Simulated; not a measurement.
# RbBi3O: one candidate of a structure search, part 2 of 2

The task: take a trial cell of RbBi3O to zero force and stress.

DFT PBE, scalar-relativistic, plane waves, PAW. Earlier steps stand in the parts before.

## (3) Full relaxation

Input file input.yaml:

```yaml
crystal:
  lattice:
    - [5.29256657, 0.0, 0.0]
    - [0.0, 5.29256657, 0.0]
    - [0.0, 0.0, 5.29256657]
  atoms:
    - { symbol: Rb, position: [0.0, 0.0, 0.0] }
    - { symbol: Bi, position: [0.0, 0.5, 0.5] }
    - { symbol: Bi, position: [0.5, 0.5, 0.0] }
    - { symbol: Bi, position: [0.5, 0.0, 0.5] }
    - { symbol: O, position: [0.5, 0.5, 0.5] }
basis:
  ecutwfc: 420
kpoints:
  mp_grid: { grid: [8, 8, 8] }
hamiltonian:
  xc: pbe
scf:
  occupations: { method: gaussian, width: 0.1 }
output:
  forces: true
  stress: true
  eigenvalues: true
  write_density: true
  write_potential: true
  elf: true
  volumetric_format: npy
relax:
  adjacent_minimum: "off"
  f_tol: 0.01
  max_steps: 80
  cell: { stress_tol: 0.05 }
```

Command:

```console
dft run input.yaml --threads 1 --pin off --max-ram 2048MiB --backend cpu --events-out ev --progress --plain --runs-dir out
```

Standard output:

```text
Warning: RAYON_NUM_THREADS=1 ignored (pool sized by the plan → 1); use --threads N
Engine: dft, aarch64-unknown-linux-gnu
Pseudopotentials: kind: paw
Pseudopotential: Rb, paw, valence charge 9, recommended cutoff 420 eV (normal), Rb.paw
Pseudopotential: Bi, paw, valence charge 15, recommended cutoff 420 eV (normal), Bi.paw
Pseudopotential: O, paw, valence charge 6, recommended cutoff 420 eV (normal), O.paw
Functional definition: PBE
  parameter kappa = 0.804
  parameter beta = 0.06672455060314922
  exchange = pbe_x(kappa = kappa, mu = beta*pi^2/3)
  correlation = pbe_c(beta = beta)
Crystal: 5 atoms, lattice volume = 148.251 Å³
Basis set: ecut = 420 eV, 2945 PW (Γ), exchange–correlation on 72×72×72 points (8 copies of the dense FFT grid, shifted against one another)
Bands: 36, of which v1, the nominal top of the filled ones, is band 30 counted from 1 (29 counted from 0)
Symmetry: 48 space group operations
Space group: Pm-3m (ITA 221), of the structure as read, at distance tolerance 5.3e-5 Å
k-points: 35 of 512
Non-local potential: Rb, projectors of the file, l = 0: 3, l = 1: 2, l = 2: 2
Non-local potential: Bi, projectors of the file, l = 0: 2, l = 1: 2, l = 2: 2, l = 3: 2
Non-local potential: O, projectors of the file, l = 0: 2, l = 1: 2, l = 2: 1
PAW form: soft (Blöchl's): semilocal exchange-correlation on the pseudo side does not see the compensation charge
PAW one-centre angular grid: Rb, 110 points (default); XC on 64 Gauss nodes
PAW one-centre angular grid: Bi, 590 points (default); XC on 64 Gauss nodes
PAW one-centre angular grid: O, 110 points (default); XC on 64 Gauss nodes
Initial density: superposition of atomic densities (neutral atoms: chi_scale 0, normalization atom), corrected by the library's trained network
Initial wavefunctions: pseudopotential atomic-orbital guess
Functional: x = pbe(κ = 0.804, μ = 0.2195149727645171), c = pbe(β = 0.06672455060314922)
SCF iter   1: F=—  HF=-41022.696714 eV  |F-HF|=—  |Δ(HF+E_count)|=         —  Δρ=8.30e-3  dr2=1.75e-1  ethr=1.77e-3  ⟨swp⟩=7.1  Hψ=5456  notcnv=0
preconditioner: auto → Kerker (q_TF=auto, 2.346 Å⁻¹)  [metal: Δε(μ)=0.018 eV  Ē_g=17.534 eV  σ=0.100 eV  W_gap=0.10  n_scr=26 (ndim 8)  ℏωp=23.2 eV  f_vac=0.000  D(μ)=4.45/eV (n_scr^D=26)]
SCF iter   2: F=—  HF=-41022.677739 eV  |F-HF|=—  |Δ(HF+E_count)|=   1.90e-2  Δρ=3.77e-3  dr2=5.34e-2  ethr=2.92e-4  ⟨swp⟩=1.3  Hψ=1550  notcnv=0
SCF iter   3: F=—  HF=-41022.669522 eV  |F-HF|=—  |Δ(HF+E_count)|=   8.22e-3  Δρ=8.64e-4  dr2=3.41e-3  ethr=8.90e-5  ⟨swp⟩=1.9  Hψ=1310  notcnv=0
SCF iter   4: F=—  HF=-41022.668668 eV  |F-HF|=—  |Δ(HF+E_count)|=   8.54e-4  Δρ=3.25e-4  dr2=4.32e-4  ethr=5.68e-6  ⟨swp⟩=2.1  Hψ=1602  notcnv=0
SCF iter   5: F=—  HF=-41022.668554 eV  |F-HF|=—  |Δ(HF+E_count)|=   1.14e-4  Δρ=1.39e-4  dr2=8.36e-5  ethr=7.19e-7  ⟨swp⟩=2.8  Hψ=2191  notcnv=0
SCF iter   6: F=—  HF=-41022.668467 eV  |F-HF|=—  |Δ(HF+E_count)|=   8.73e-5  Δρ=5.64e-5  dr2=8.42e-6  ethr=1.39e-7  ⟨swp⟩=2.1  Hψ=1667  notcnv=0
SCF iter   7: F=—  HF=-41022.668464 eV  |F-HF|=—  |Δ(HF+E_count)|=   2.36e-6  Δρ=1.60e-5  dr2=4.47e-7  ethr=1.40e-8  ⟨swp⟩=3.0  Hψ=2500  notcnv=0
SCF iter   8: F=-41022.668464 eV  HF=-41022.668464 eV  |F-HF|=6.77e-10  |Δ(HF+E_count)|=   3.12e-8  Δρ=2.93e-6  dr2=1.69e-8  ethr=1.67e-10  ⟨swp⟩=14.2  Hψ=10076  notcnv=0
SCF 1 converged in 8 iterations: F = -41022.668464 eV  dr2 = 1.69e-8
relax step   1: F+E_penalty+E_count = -41022.66846448 eV  Δ(F+E_penalty+E_count) = +0.000e0 eV  max|allowed force component| = 3.728e-28 eV/Å  Δτ_max = 0.0000 Å  P = -2.246 GPa  Ω = 148.251 Å³  (8 SCF iters, dr2 threshold 1.00e-7 eV, accepted)
Crystal: 5 atoms, lattice volume = 136.688 Å³
Basis set: ecut = 420 eV, 2721 PW (Γ), exchange–correlation on 72×72×72 points (8 copies of the dense FFT grid, shifted against one another)
Initial density: handed on by an earlier stage of this run
Initial wavefunctions: those handed on with the density
iter 1 solved again at ethr=1.29e-4 eV; its pass at ethr=3.10e-3 eV (dr2=7.75e-2 eV) is discarded
SCF iter   1: F=—  HF=-41022.743429 eV  |F-HF|=—  |Δ(HF+E_count)|=         —  Δρ=4.24e-3  dr2=7.83e-2  ethr=1.29e-4  ⟨swp⟩=1.3  Hψ=7046  notcnv=0
preconditioner: auto → Kerker (q_TF=auto, 2.378 Å⁻¹)  [metal: Δε(μ)=0.061 eV  Ē_g=17.801 eV  σ=0.100 eV  W_gap=0.31  n_scr=26 (ndim 8)  ℏωp=24.2 eV  f_vac=0.000  D(μ)=4.10/eV (n_scr^D=26)]
SCF iter   2: F=—  HF=-41022.734694 eV  |F-HF|=—  |Δ(HF+E_count)|=   8.73e-3  Δρ=2.58e-3  dr2=3.88e-2  ethr=1.29e-4  ⟨swp⟩=1.0  Hψ=1260  notcnv=0
SCF iter   3: F=—  HF=-41022.725115 eV  |F-HF|=—  |Δ(HF+E_count)|=   9.58e-3  Δρ=8.94e-4  dr2=6.04e-3  ethr=6.46e-5  ⟨swp⟩=2.0  Hψ=1403  notcnv=0
SCF iter   4: F=—  HF=-41022.723064 eV  |F-HF|=—  |Δ(HF+E_count)|=   2.05e-3  Δρ=2.53e-4  dr2=1.84e-4  ethr=1.01e-5  ⟨swp⟩=2.0  Hψ=1608  notcnv=0
SCF iter   5: F=—  HF=-41022.722911 eV  |F-HF|=—  |Δ(HF+E_count)|=   1.53e-4  Δρ=6.59e-5  dr2=1.27e-5  ethr=3.07e-7  ⟨swp⟩=2.0  Hψ=1704  notcnv=0  defer=1
SCF iter   6: F=-41022.722908 eV  HF=-41022.722908 eV  |F-HF|=8.48e-9  |Δ(HF+E_count)|=   2.96e-6  Δρ=1.71e-5  dr2=4.25e-7  ethr=8.33e-10  ⟨swp⟩=11.9  Hψ=11374  notcnv=0
SCF 2 converged in 6 iterations: F = -41022.722908 eV  dr2 = 4.25e-7
relax step   2: F+E_penalty+E_count = -41022.72290775 eV  Δ(F+E_penalty+E_count) = -5.444e-2 eV  max|allowed force component| = 2.827e-29 eV/Å  Δτ_max = 0.0000 Å  P = +1.215 GPa  Ω = 136.688 Å³  energy of the carried Pulay correction = +7.711e-3 eV  (6 SCF iters, dr2 threshold 5.00e-7 eV, accepted)
Crystal: 5 atoms, lattice volume = 140.536 Å³
Basis set: ecut = 420 eV, 2777 PW (Γ), exchange–correlation on 72×72×72 points (8 copies of the dense FFT grid, shifted against one another)
iter 1 solved again at ethr=1.74e-5 eV; its pass at ethr=3.10e-3 eV (dr2=1.05e-2 eV) is discarded
SCF iter   1: F=—  HF=-41022.735730 eV  |F-HF|=—  |Δ(HF+E_count)|=         —  Δρ=1.50e-3  dr2=1.04e-2  ethr=1.74e-5  ⟨swp⟩=1.2  Hψ=7094  notcnv=0
preconditioner: auto → Kerker (q_TF=auto, 2.367 Å⁻¹)  [metal: Δε(μ)=0.064 eV  Ē_g=17.723 eV  σ=0.100 eV  W_gap=0.33  n_scr=26 (ndim 8)  ℏωp=23.9 eV  f_vac=0.000  D(μ)=4.45/eV (n_scr^D=26)]
SCF iter   2: F=—  HF=-41022.734592 eV  |F-HF|=—  |Δ(HF+E_count)|=   1.14e-3  Δρ=8.96e-4  dr2=4.96e-3  ethr=1.74e-5  ⟨swp⟩=1.0  Hψ=1260  notcnv=0
SCF iter   3: F=—  HF=-41022.733397 eV  |F-HF|=—  |Δ(HF+E_count)|=   1.20e-3  Δρ=2.94e-4  dr2=6.71e-4  ethr=8.27e-6  ⟨swp⟩=2.0  Hψ=1392  notcnv=0
SCF iter   4: F=—  HF=-41022.733175 eV  |F-HF|=—  |Δ(HF+E_count)|=   2.22e-4  Δρ=8.91e-5  dr2=2.65e-5  ethr=1.12e-6  ⟨swp⟩=2.0  Hψ=1597  notcnv=0
SCF iter   5: F=—  HF=-41022.733043 eV  |F-HF|=—  |Δ(HF+E_count)|=   1.32e-4  Δρ=2.46e-5  dr2=1.74e-6  ethr=4.42e-8  ⟨swp⟩=2.0  Hψ=1673  notcnv=0
SCF iter   6: F=-41022.733043 eV  HF=-41022.733043 eV  |F-HF|=2.32e-9  |Δ(HF+E_count)|=   3.55e-7  Δρ=6.09e-6  dr2=5.43e-8  ethr=8.33e-10  ⟨swp⟩=12.3  Hψ=11528  notcnv=0
SCF 3 converged in 6 iterations: F = -41022.733043 eV  dr2 = 5.43e-8
  Residual-converged pass: ⟨swp⟩=1.0  Hψ=1401  notcnv=0  max |occ|·‖R‖ = 7.1e-9 eV (tolerance 1.0e-8 eV)  dr2=5.43e-8  dr2_onsite=7.04e-9  max |Δocc| = 3.8e-10
relax step   3: F+E_penalty+E_count = -41022.73304300 eV  Δ(F+E_penalty+E_count) = -1.014e-2 eV  max|allowed force component| = 6.327e-29 eV/Å  Δτ_max = 0.0000 Å  P = -0.117 GPa  Ω = 140.536 Å³  energy of the carried Pulay correction = +5.076e-3 eV  (6 SCF iters, dr2 threshold 5.00e-7 eV, accepted)
Crystal: 5 atoms, lattice volume = 140.188 Å³
iter 1 solved again at ethr=1.26e-7 eV; its pass at ethr=3.10e-3 eV (dr2=7.58e-5 eV) is discarded
SCF iter   1: F=—  HF=-41022.733552 eV  |F-HF|=—  |Δ(HF+E_count)|=         —  Δρ=1.36e-4  dr2=8.26e-5  ethr=1.26e-7  ⟨swp⟩=2.9  Hψ=6005  notcnv=0
preconditioner: auto → Kerker (q_TF=auto, 2.368 Å⁻¹)  [metal: Δε(μ)=0.075 eV  Ē_g=17.727 eV  σ=0.100 eV  W_gap=0.37  n_scr=26 (ndim 8)  ℏωp=23.9 eV  f_vac=0.000  D(μ)=4.35/eV (n_scr^D=26)]
SCF iter   2: F=—  HF=-41022.733430 eV  |F-HF|=—  |Δ(HF+E_count)|=   1.22e-4  Δρ=7.93e-5  dr2=3.88e-5  ethr=1.26e-7  ⟨swp⟩=1.0  Hψ=1263  notcnv=0
SCF iter   3: F=—  HF=-41022.733418 eV  |F-HF|=—  |Δ(HF+E_count)|=   1.21e-5  Δρ=2.13e-5  dr2=2.81e-6  ethr=6.47e-8  ⟨swp⟩=2.0  Hψ=1434  notcnv=0
SCF iter   4: F=—  HF=-41022.733412 eV  |F-HF|=—  |Δ(HF+E_count)|=   6.19e-6  Δρ=8.99e-6  dr2=2.52e-7  ethr=4.68e-9  ⟨swp⟩=2.0  Hψ=1584  notcnv=0
iter 5 did not close the SCF: its close was put off for the readings that it lacked (scf_convergence_deferred on its scf_iter line)
SCF iter   5: F=-41022.733412 eV  HF=-41022.733412 eV  |F-HF|=1.24e-8  |Δ(HF+E_count)|=   5.58e-8  Δρ=2.71e-6  dr2=2.22e-8  ethr=4.20e-10  ⟨swp⟩=2.0  Hψ=1629  notcnv=0
SCF iter   6: F=-41022.733412 eV  HF=-41022.733412 eV  |F-HF|=7.79e-10  |Δ(HF+E_count)|=   6.10e-9  Δρ=9.45e-7  dr2=1.59e-9  ethr=3.70e-11  ⟨swp⟩=6.5  Hψ=8433  notcnv=0
SCF 4 converged in 6 iterations: F = -41022.733412 eV  dr2 = 1.59e-9
relax step   4: F+E_penalty+E_count = -41022.73341157 eV  Δ(F+E_penalty+E_count) = -3.686e-4 eV  max|allowed force component| = 3.048e-29 eV/Å  Δτ_max = 0.0000 Å  P = -0.005 GPa  Ω = 140.188 Å³  energy of the carried Pulay correction = +5.311e-3 eV  (6 SCF iters, dr2 threshold 3.45e-8 eV, accepted)
Initial wavefunctions: pseudopotential atomic-orbital guess (no wavefunctions were taken with the density)
iter 1 solved again at ethr=1.80e-7 eV; its pass at ethr=3.10e-3 eV (dr2=1.08e-4 eV) is discarded
SCF iter   1: F=—  HF=-41022.729338 eV  |F-HF|=—  |Δ(HF+E_count)|=         —  Δρ=1.61e-4  dr2=6.18e-6  ethr=1.80e-7  ⟨swp⟩=3.2  Hψ=9244  notcnv=0
preconditioner: auto → Kerker (q_TF=auto, 2.368 Å⁻¹)  [metal: Δε(μ)=0.074 eV  Ē_g=17.727 eV  σ=0.100 eV  W_gap=0.37  n_scr=26 (ndim 8)  ℏωp=23.9 eV  f_vac=0.000  D(μ)=4.35/eV (n_scr^D=26)]
SCF iter   2: F=—  HF=-41022.729231 eV  |F-HF|=—  |Δ(HF+E_count)|=   1.07e-4  Δρ=7.82e-5  dr2=1.10e-6  ethr=1.03e-8  ⟨swp⟩=2.0  Hψ=1749  notcnv=0
SCF iter   3: F=—  HF=-41022.729235 eV  |F-HF|=—  |Δ(HF+E_count)|=   4.64e-6  Δρ=1.15e-5  dr2=4.58e-8  ethr=1.83e-9  ⟨swp⟩=2.0  Hψ=1756  notcnv=0
SCF iter   4: F=—  HF=-41022.729235 eV  |F-HF|=—  |Δ(HF+E_count)|=   5.78e-8  Δρ=6.11e-7  dr2=3.64e-10  ethr=7.63e-11  ⟨swp⟩=2.0  Hψ=1774  notcnv=0
SCF iter   5: F=—  HF=-41022.729235 eV  |F-HF|=—  |Δ(HF+E_count)|=  2.91e-10  Δρ=2.02e-7  dr2=7.45e-11  ethr=1.00e-12  ⟨swp⟩=2.0  Hψ=2220  notcnv=0
SCF iter   6: F=-41022.729235 eV  HF=-41022.729235 eV  |F-HF|=1.46e-11  |Δ(HF+E_count)|=  2.91e-11  Δρ=5.63e-8  dr2=1.32e-11  ethr=1.00e-12  ⟨swp⟩=6.9  Hψ=6377  notcnv=0
SCF 5 converged in 6 iterations: F = -41022.729235 eV  dr2 = 1.32e-11
relax step   5: F+E_penalty+E_count = -41022.72923545 eV  Δ(F+E_penalty+E_count) = +4.176e-3 eV  max|allowed force component| = 3.159e-29 eV/Å  Δτ_max = 0.0000 Å  P = -0.048 GPa  Ω = 140.188 Å³  stress off target by 4.83e-2 GPa  SCF on the basis re-selected at this cell (its energy is not comparable with the rows above)  (6 SCF iters)
basis re-selected at this cell: Δ(F+E_penalty+E_count) = +4.176e-3 eV, ΔP = -0.043 GPa vs the last step (what re-selecting the basis moved, of the pressure what is left beyond the Pulay correction that the steps carried, after the strain that the cell walked since its last selection, with what the two solves' SCF thresholds leave and, on support functions, any second-order correction that the steps lacked; it is no measure of the basis error at this ecutwfc). This SCF's stress stands 4.83e-2 GPa from its target on what of the cell is left free (relax.cell.stress_tol is 5.00e-2 GPa) and its largest allowed force component is 3.16e-29 eV/Å (relax.f_tol is 1.00e-2 eV/Å): within both
SCF converged after 6 iterations
Free energy (F): -41022.729235 eV
Harris-Foulkes:  -41022.729235 eV  (|F-HF|=1.46e-11)
Internal energy: -41022.707460 eV  (E = F + TS)
E sigma→0 (E₀):  -41022.718348 eV
Entropy (-TS):   -0.021776 eV (-4.355 meV/atom)
Fermi energy:    9.461727 eV
--- Per-component energies (eV) ---
  E_band       = -365.913534
  E_kinetic    = 1271.830712
  E_local      = -5501.873923  (includes V_loc(G=0)·N_el)
  E_nonlocal   = 1902.464249
  E_hartree    = 1777.776285
  E_xc         = -657.598538
  E_vxc        = -662.965380  (∫ρ·V_xc dr)
  E_paw        = -34765.143252  (= ΣΔE_a)
  E_vpaw       = -930.922655  (= ΣTr[D̂ρ^β])
  E_aug_tail   = 0.001097  (compensation charges beyond the density's cutoff)
  E_ewald      = -5050.164090
  E_smearing   = -0.021776  (= −TS)
  E_closure    = 0.000000  (closes the sum)
  Σ components = -41022.729235   (vs F -41022.729235, Δ=0.00e0)
--- Forces (eV/Å), atoms counted from 1 ---
  atom   1  Rb     0.00000000     0.00000000    -0.00000000
  atom   2  Bi    -0.00000000     0.00000000    -0.00000000
  atom   3  Bi     0.00000000     0.00000000    -0.00000000
  atom   4  Bi     0.00000000    -0.00000000    -0.00000000
  atom   5  O      0.00000000    -0.00000000    -0.00000000
  max |Σ_I F_I| component: 5.24e-29 eV/Å
--- Stress (GPa, compression-positive) ---
       -0.048260       0.000000       0.000000
        0.000000      -0.048260      -0.000000
        0.000000      -0.000000      -0.048260
  P = ⅓ Tr σ = -0.0483 GPa (-0.483 kbar)
--- Band table (eV; the first three rows and the last of 35) ---
  k-point 0: bands = ["-17.1823", "-13.5303", "-13.4239", "-13.4239", "-13.4239", "-13.3470", "-13.3470", "-13.2890", "-13.2890", "-13.2890", "-13.2712", "-13.2712", "-13.2584", "-13.2584", "-13.2584", "-13.1971", "-8.3758", "-1.6257", "-1.4423", "-1.4423", "-1.4423", "-0.0796", "-0.0796", "4.2430", "4.2430", "4.2430", "9.1004", "9.1004", "9.1004", "10.0319", "10.0319", "10.0319", "12.9861", "12.9861", "13.1553", "13.9239"]
  k-point 1: bands = ["-17.1819", "-13.5231", "-13.4236", "-13.4189", "-13.4189", "-13.3504", "-13.3469", "-13.2943", "-13.2943", "-13.2890", "-13.2710", "-13.2687", "-13.2586", "-13.2586", "-13.2586", "-13.1995", "-8.3772", "-1.7599", "-1.4378", "-1.4378", "-1.3305", "-0.1931", "-0.0705", "4.2674", "4.2674", "4.5872", "8.9204", "9.0747", "9.0747", "9.7053", "9.8619", "9.8619", "13.0431", "13.2790", "13.5443", "13.9041"]
  k-point 2: bands = ["-17.1810", "-13.5044", "-13.4230", "-13.4048", "-13.4048", "-13.3601", "-13.3467", "-13.3094", "-13.3094", "-13.2890", "-13.2705", "-13.2616", "-13.2593", "-13.2589", "-13.2589", "-13.2061", "-8.3805", "-1.9215", "-1.4269", "-1.4269", "-1.2721", "-0.3650", "-0.0482", "4.3284", "4.3284", "5.4495", "8.5580", "9.0133", "9.0133", "9.1441", "9.5064", "9.5064", "12.3291", "13.5961", "13.7830", "13.7830"]
  k-point 34: bands = ["-17.1786", "-13.4083", "-13.4083", "-13.4083", "-13.3591", "-13.3591", "-13.3591", "-13.3462", "-13.3462", "-13.3462", "-13.2850", "-13.2461", "-13.2461", "-13.2259", "-13.2259", "-13.2259", "-8.4147", "-1.5135", "-1.5135", "-1.5135", "-1.1855", "-1.1855", "-1.1855", "6.7442", "6.7442", "6.7442", "7.1335", "7.1335", "7.1335", "7.7390", "12.2905", "12.2905", "12.5725", "12.5782", "12.5782", "12.5782"]
--- Relaxed structure (4 steps of the walk, 4 accepted, 1 SCFs on fresh bases) ---
  F+E_penalty+E_count = -41022.72923545 eV   max|allowed force component| = 3.159e-29 eV/Å   (the final SCF, on the basis selected at the relaxed cell)
  cell:  # Å, volume = 140.1884 Å³
    - [5.194822157750726, 1.6049416203226965e-35, 3.851859888774472e-34]
    - [1.6049416203226965e-35, 5.1948221577507265, 2.5679065925163143e-34]
    - [3.851859888774472e-34, 2.5679065925163143e-34, 5.1948221577507265]
  atoms:
    - { symbol: Rb, position: [-1.7466882297709927e-34, -4.366720574408728e-35, -2.911147049605818e-35] }
    - { symbol: Bi, position: [-3.6874529295055575e-34, 0.5, 0.5] }
    - { symbol: Bi, position: [0.5, 0.5, 4.3667205743999015e-35] }
    - { symbol: Bi, position: [0.5, -1.9407646997416255e-35, 0.5] }
    - { symbol: O, position: [0.5, 0.5, 0.5] }
```

Wall time 54 s (1 thread of Arm Neoverse V2, shared host); peak memory 0.47 GiB.

The steps of the relaxation:

```
step  energy from step 1 (eV/cell)  largest force component (eV/Å)  pressure (GPa)  volume (Å³)
   1                        0.0000                          0.0000           -2.25       148.25
   2                       -0.0544                          0.0000            1.22       136.69
   3                       -0.0646                          0.0000           -0.12       140.54
   4                       -0.0649                          0.0000           -0.01       140.19
   5                       -0.0608                          0.0000           -0.05       140.19
```

Step 1 is the start. Step 5 repeats the geometry before it on a plane-wave basis chosen anew for that cell, so its energy need not be comparable with the rows above.

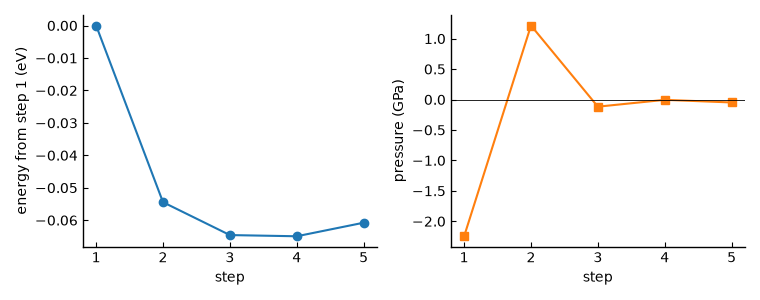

Energy and pressure along the relaxation.

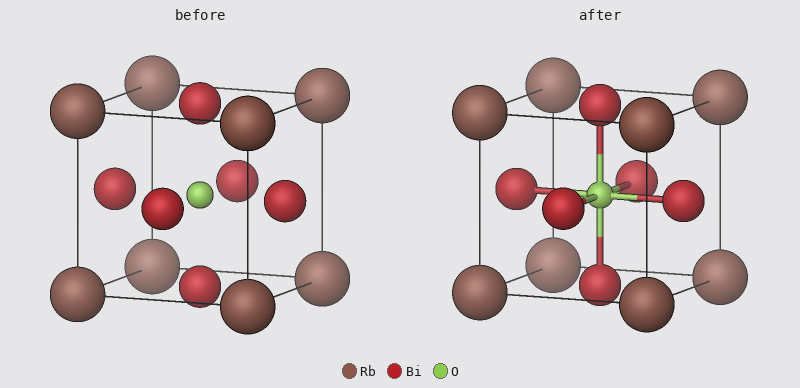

The structure before (left) and after (right) the relaxation, drawn at the same scale.

|  | before | after | change |
| --- | --- | --- | --- |
| a (Å) | 5.293 | 5.195 | -1.8 % |
| b (Å) | 5.293 | 5.195 | -1.8 % |
| c (Å) | 5.293 | 5.195 | -1.8 % |
| volume (Å³/atom) | 29.65 | 28.04 | -5.4 % |
| shortest distance (Å) | 2.646 | 2.597 | -1.8 % |
| space group (0.01 Å) | Pm-3m | Pm-3m | same |

Forces and stress were held to the start's 48 operations: a distortion of lower symmetry was not tested.

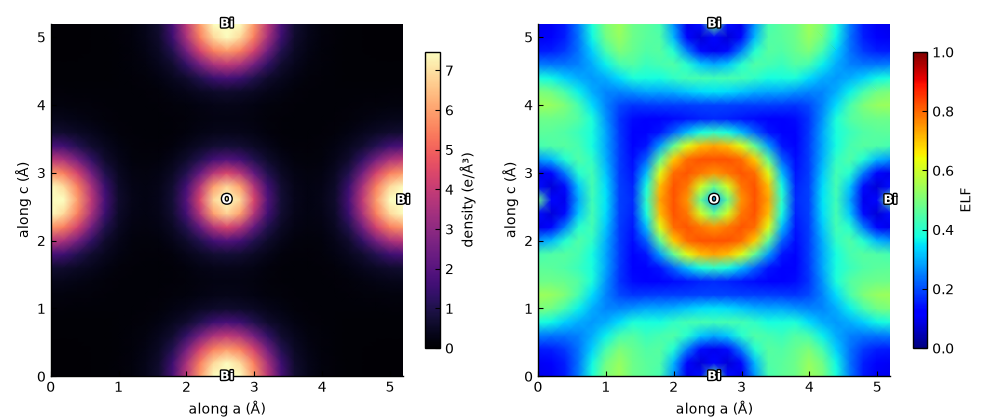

Density (left) and ELF (right) in a lattice plane of the grid's cell (edges 5.19 and 5.19 Å, at 0.500 of the third edge), which holds Bi and O. Only atoms in the plane are labelled. Both are smooth fields of the valence electrons: close to the nuclei they are not physical.

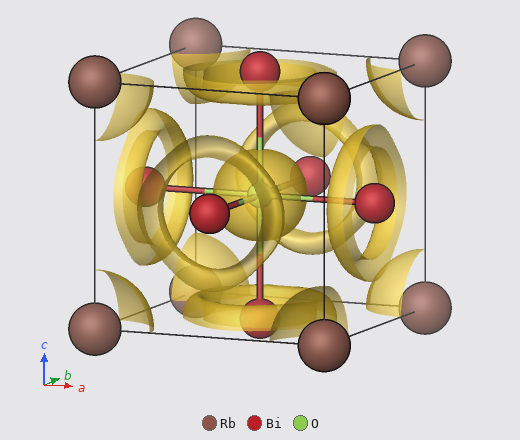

Surface of ELF = 0.48, drawn in one cell.

Maxima of ELF outside the ion cores: 0.82 in the shell around O, 0.6 Å from O; 0.54 beside Bi, off the lines to its neighbours, 1.4 Å from Bi.

## (4) Summary of results

This closing draws on all 2 parts. Changes of volume or cell count from the first structure of part 1.

| quantity | value |
| --- | --- |
| symmetry at the end (tolerance 0.05 Å) | space group Pm-3m (No. 221) |
| conventional cell | a = 5.195 Å, b = 5.195 Å, c = 5.195 Å, α = 90.00°, β = 90.00°, γ = 90.00° |
| volume | 28.04 Å³/atom |
| energy over the elements (uncorrected; H, N, O, F and Cl as molecules) | -0.15 eV/atom |
| gap on the mesh | none (metal) |

In words: The space group Pm-3m (No. 221) is kept, and the volume per atom shrinks by 5.4 % from the first guess. It lies below the elements, which doesn't yet make it stable: competing phases were not computed in this session. No finished test with a distortion of lower symmetry is shown, so the end may be a saddle point. Spin-orbit coupling is left out for Bi.
